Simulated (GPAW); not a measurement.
# Dielectric function and optical constants of Na

Aim: the dielectric function of Na, and the optical constants that follow from it. The cell comes from an older database entry, whose edges can differ from later determinations, mostly by under a per cent.

Calculated with GPAW 26.7.0; DFT, PBE, plane-wave PAW (GPAW data sets), scalar-relativistic, RPA, optical limit.

The database entry behind the starting cell differs from later determinations by our own check (0.1 to 0.3 % short, probably kX units), so it need not match the best structure at ambient conditions.

### Step 1. Set-up

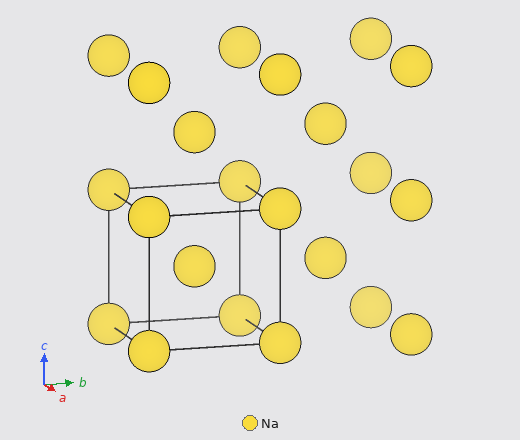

The starting structure, seen slightly off an axis (sodium yellow). 1×2×2 cells are drawn. This picture shows the conventional cell, with its axes. Some periodic images of atoms are drawn too.

Coordinates:

```xyz
1
Lattice="-2.1410 2.1410 2.1410 2.1410 -2.1410 2.1410 2.1410 2.1410 -2.1410" Properties=species:S:1:pos:R:3 pbc="T T T"
Na    0.0000    0.0000    0.0000
```

### Step 2. Bands for the response

The response needs many more empty bands than the density does.

This step: DFT, PBE, plane-wave PAW (GPAW data sets), scalar-relativistic, bands at fixed density (GPAW 26.7.0).

Contents of nscf.py:

```python
from ase.dft.bandgap import bandgap
from gpaw import GPAW, FermiDirac

calc = GPAW('gs.gpw').fixed_density(kpts={'size': (14, 14, 14), 'gamma': True}, nbands=41, convergence={'bands': 35},
                                    occupations=FermiDirac(0.05), txt='nscf.txt')
print('gap (eV)', bandgap(calc, output=None)[0])
print('direct gap (eV)', bandgap(calc, direct=True, output=None)[0])
print('top band over the Fermi level (eV)', min(calc.get_eigenvalues(kpt=k)[34] for k in range(len(calc.get_ibz_k_points()))) - calc.get_fermi_level())
calc.write('full.gpw', mode='all')
```

Started as:

```bash
> OMP_NUM_THREADS=1 python nscf.py
```

Numbers of over 12 decimals in the logs are rounded to 6 here.

Output:

```text
Diagonalizing LCAO Hamiltonian
Converting LCAO to pw mode
convergence criteria:
- Maximum integral of absolute [eigenst]ate change: 4e-08 eV^2 / valence electron
maximum number of iterations: 150

SCF iterations
|iter     |      energy | eigst |  dens |
|iter:   1||             | +4.07 |       |
|iter:   2||             | +2.65 |       |
|iter:   3||             | +1.45 |       |
|iter:   4||             | +0.40 |       |
|iter:   5||             | -0.55 |       |
|iter:   6||             | -1.38 |       |
|iter:   7||             | -2.24 |       |
|iter:   8||             | -2.97 |       |
|iter:   9||             | -3.70 |       |
|iter:  10||             | -4.27 |       |
|iter:  11||             | -4.67 |       |
|iter:  12||             | -5.06 |       |
|iter:  13||             | -5.44 |       |
|iter:  14||             | -5.67 |       |
|iter:  15||             | -5.92 |       |
|iter:  16||             | -6.11 |       |
|iter:  17||             | -6.35 |       |
|iter:  18||             | -6.67 |       |
|iter:  19||             | -7.41c|       |
SCF steps: 19
  __  _  _
 | _ |_)|_||  |
 |__||  | ||/\| - 26.7.0

Versions:
  Python: 3.12.14
  ASE:    3.29.0
  Numpy:  2.5.5
  Scipy:  1.18.1
  Libxc:  7.0.0

Input parameters:
  mode=PW(ecut=500.0),
  convergence={'bands': 35},
  gpts=array([20, 20, 20]),
  kpts=MonkhorstPack(size=(14, 14, 14), gamma=True),
  maxiter=150,
  nbands=41,
  occupations=Occupations(name='fermi-dirac', width=0.05, fixmagmom=False),
  parallel={},
  xc=XC(name='PBE')

--- standard output ---
gap (eV) 0.0
direct gap (eV) 0.0
top band over the Fermi level (eV) 37.747279
```

Wall time 76 s (1 thread of Arm Neoverse V2, shared host); peak memory 0.21 GiB.

### Step 3. Dielectric function, RPA

Transitions between filled and empty bands, summed over the zone, give the optical response, so mesh, band count and broadening shape it.

The induced potential is part of this response.

This step: DFT, PBE, plane-wave PAW (GPAW data sets), scalar-relativistic, RPA, optical limit (GPAW 26.7.0).

Contents of df.py:

```python
from gpaw.response.df import DielectricFunction

df = DielectricFunction('full.gpw', frequencies={'type': 'nonlinear', 'domega0': 0.03, 'omega2': 8},
                        ecut=50,
                        eta=0.15,
                        nbands=35,
                        rate=0.05,
                        txt='df.txt')
for direction in ['x']:
    df.get_dielectric_function(xc='RPA', direction=direction, filename=f'df_{direction}.csv')
```

Started as:

```bash
> OMP_NUM_THREADS=1 python df.py
```

Output:

```text
Using integrator: PointIntegrator
NonLinearFrequencyDescriptor(from 0.000 to 73.623 eV, 511 points)
Nonperiodic BCs:  [False False False]
Using integrator: PointIntegrator
NonLinearFrequencyDescriptor(from 0.000 to 73.623 eV, 511 points)
Nonperiodic BCs:  [False False False]
Using integrator: PointIntegrator

Calculating chi0 body with:
    Ground state adapter containing:
    Number of spins: 1
    Number of kpoints: 2744
    Number of irreducible kpoints: 104
    Number of completely occupied states: 3
    Number of partially occupied states: 4

    Linear response parametrization:
    q_c: [0.0, 0.0, 0.0]
    Number of frequency points: 511
    Planewave cutoff: 50.0
    Number of bands: 35
    Number of planewaves: 43
    Broadening (eta): 0.15

Integrating chi0 body.

Symmetries of q_c:
    Direct symmetries (Uq -> q): 48
    Indirect symmetries (TUq -> q): 0
In total 48 allowed symmetries.

104 groups of equivalent kpoints. 96.209913% reduction.

Integral kind: spectral function

Calculating chi0 optical extensions with:
    Ground state adapter containing:
    Number of spins: 1
    Number of kpoints: 2744
    Number of irreducible kpoints: 104
    Number of completely occupied states: 3
    Number of partially occupied states: 4

    Linear response parametrization:
    Number of frequency points: 511
    Planewave cutoff: 50.0
    Number of bands: 35
    Number of planewaves: 43
    Broadening (eta): 0.15
Integrating chi0 head and wings.

Symmetries of q_c:
    Direct symmetries (Uq -> q): 48
    Indirect symmetries (TUq -> q): 0
In total 48 allowed symmetries.

104 groups of equivalent kpoints. 96.209913% reduction.

Integral kind: spectral function wings

Calculating drude chi0 with:
    Number of frequency points:511
    Plasma frequency decay rate: 0.05 eV

    Ground state adapter containing:
    Number of spins: 1
    Number of kpoints: 2744
    Number of irreducible kpoints: 104
    Number of completely occupied states: 3
    Number of partially occupied states: 4

Symmetries of q_c:
    Direct symmetries (Uq -> q): 48
    Indirect symmetries (TUq -> q): 0
In total 48 allowed symmetries.

104 groups of equivalent kpoints. 96.209913% reduction.

Integral kind: intraband
Plasma frequency:
[[6.49+0.j 0.  +0.j 0.  +0.j]
 [0.  +0.j 6.49+0.j 0.  -0.j]
 [0.  +0.j 0.  -0.j 6.49+0.j]]
```

The job ended after 6.4 s (1 thread; peak memory 0.21 GiB).

Read-outs, printed or worked out from the files:

| Property | Result |
| --- | --- |
| centre of weight of the strongest loss peak in the window | 6.378 eV |

Sum at mesh points, not converged in k. The Im ε, E ∥ x by photon energy; read off at these points:

```
photon energy (eV)  Im ε, E ∥ x
                 1         4.19
                 2        0.541
                 3        0.171
                 4       0.0772
                 5       0.0508
                 6       0.0339
                 7       0.0303
                 8       0.0199
                 9       0.0151
                10       0.0114
```

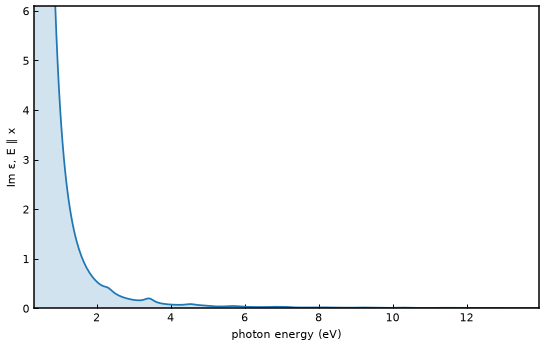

Im ε, E ∥ x against photon energy. Below 1 eV the curve runs off the scale.

Values under 1 per cm are given as 1; sum at mesh points, not converged in k. Table of absorption coefficient, E ∥ x by photon energy:

```
photon energy (eV)  absorption coefficient, E ∥ x (1/cm)
                 1                                 6.5e5
                 2                                 6.2e5
                 3                                 5.8e5
                 4                                 5.1e5
                 5                                 4.1e5
                 6                                 2.3e5
                 7                                 25651
                 8                                 13115
                 9                                  9571
                10                                  7328
                11                                  5925
                12                                  5999
                13                                  6200
```

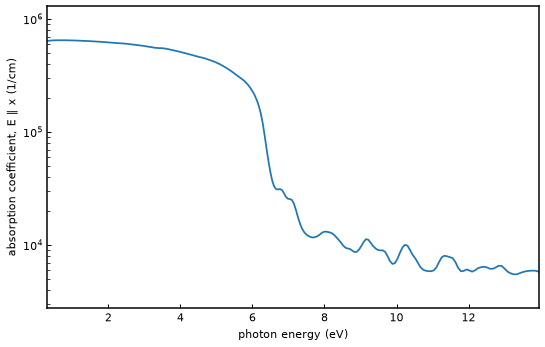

Absorption coefficient, E ∥ x, plotted against photon energy.

Sum at mesh points, not converged in k. Table of reflectivity at normal incidence, E ∥ x by photon energy; read off at these points:

```
photon energy (eV)  reflectivity at normal incidence, E ∥ x (%)
                 1                                         96.9
                 2                                         96.7
                 3                                         96.2
                 4                                         95.4
                 5                                         92.8
                 6                                         85.5
                 7                                         16.9
                 8                                         5.70
                 9                                         2.67
                10                                         1.46
                11                                        0.869
                12                                        0.548
                13                                        0.358
```

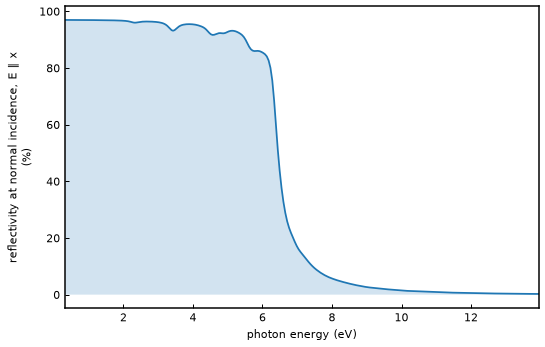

Reflectivity at normal incidence, E ∥ x, plotted against photon energy.

The loss function −Im 1/ε at q → 0, E ∥ x has structure finer than the step of the table below, so its rows give means over 1 eV, whole bins alone (the curve runs from 0.305 to 14.0 eV). Peaks (eV: height): 6.4: 33.5.

Sum at mesh points, not converged in k. Loss function −Im 1/ε at q → 0, E ∥ x against energy loss; means over each step:

```
energy loss (eV)  loss function −Im 1/ε at q → 0, E ∥ x
               1                                0.00254
               2                                0.00651
               3                                 0.0162
               4                                 0.0373
               5                                  0.139
               6                                   7.25
               7                                   1.90
               8                                  0.136
               9                                 0.0584
              10                                 0.0350
              11                                 0.0215
              12                                 0.0164
              13                                 0.0131
```

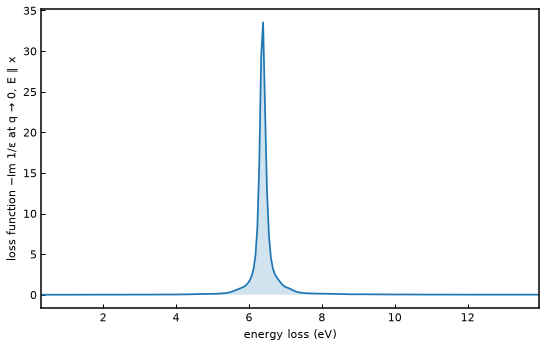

Loss function −Im 1/ε at q → 0, E ∥ x, plotted against energy loss.

Sum at mesh points, not converged in k. Table of Im ε, E ∥ x by photon energy; read off at these points:

```
photon energy (eV)  without local fields  with local fields
                 1                  4.19               4.19
                 2                 0.541              0.541
                 3                 0.172              0.171
                 4                0.0771             0.0772
                 5                0.0500             0.0508
                 6                0.0329             0.0339
                 7                0.0287             0.0303
                 8                0.0188             0.0199
                 9                0.0142             0.0151
                10                0.0104             0.0114
```

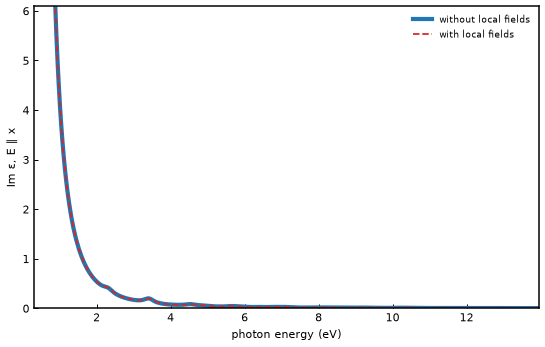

Im ε, E ∥ x, plotted against photon energy. Below 1 eV the curve runs off the scale.

Optical constants at common wavelengths, from n + ik = √ε:

```
wavelength (nm)     n      k  R (%)     1/α
           1550  0.51  8.015   96.9   15 nm
           1064  0.24  5.461   96.9   16 nm
            800  0.14  4.051   96.8   16 nm
            532  0.08  2.586   96.0   16 nm
            405  0.04  1.847   96.0   17 nm
            308  0.03  1.249   95.4   20 nm
            193  0.16  0.094   53.7  163 nm
```

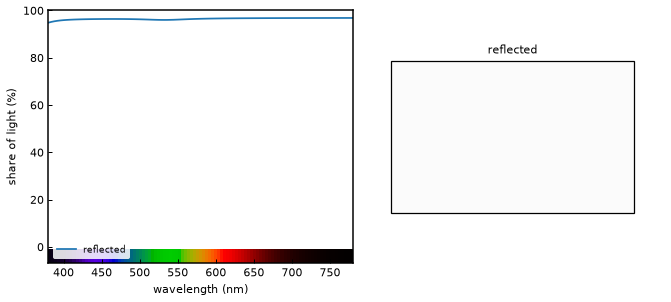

Light reflected across the visible range, with the colour that it makes of daylight (sRGB).

A polished face would reflect 96 % of daylight and look near white (CIE x = 0.313, y = 0.329 under D65).

### Step 4. Summary of results

* centre of weight of the strongest loss peak in the window, first axis: 6.38 eV

**Reading.** At this level (PBE, RPA) Na is a metal. The mesh is too coarse to trust the carriers' weight, the reflectivity or the colour to better than tens of per cent. A polished face would reflect 96 % of daylight and look near white (CIE x = 0.313, y = 0.329 under D65). The carriers' damping of 0.05 eV is typed, not computed; it shapes the response at the lowest energies. GPAW's carrier term has the form −ωp²/(ω + i·rate)², which damps like twice the rate and fails at low energy, so the curves leave the lowest energies out. The sum runs over mesh points 0.15 Å⁻¹ apart with no interpolation, so peaks are partly noise of the mesh, and the Drude plasma energy, a sum over the Fermi surface, isn't converged.

[Machine, clock and banner lines and Python warnings are left out of the logs.]

[Logs are printed without paths, hosts, clocks, repeated set-up lines and the standing remarks that a program may print on its own settings, such as how far it seeks lower states.]

[Hosts, paths, dates, database ids (printed as entryN), source tags and the programs' standing remarks are cut or masked in the printed files.]
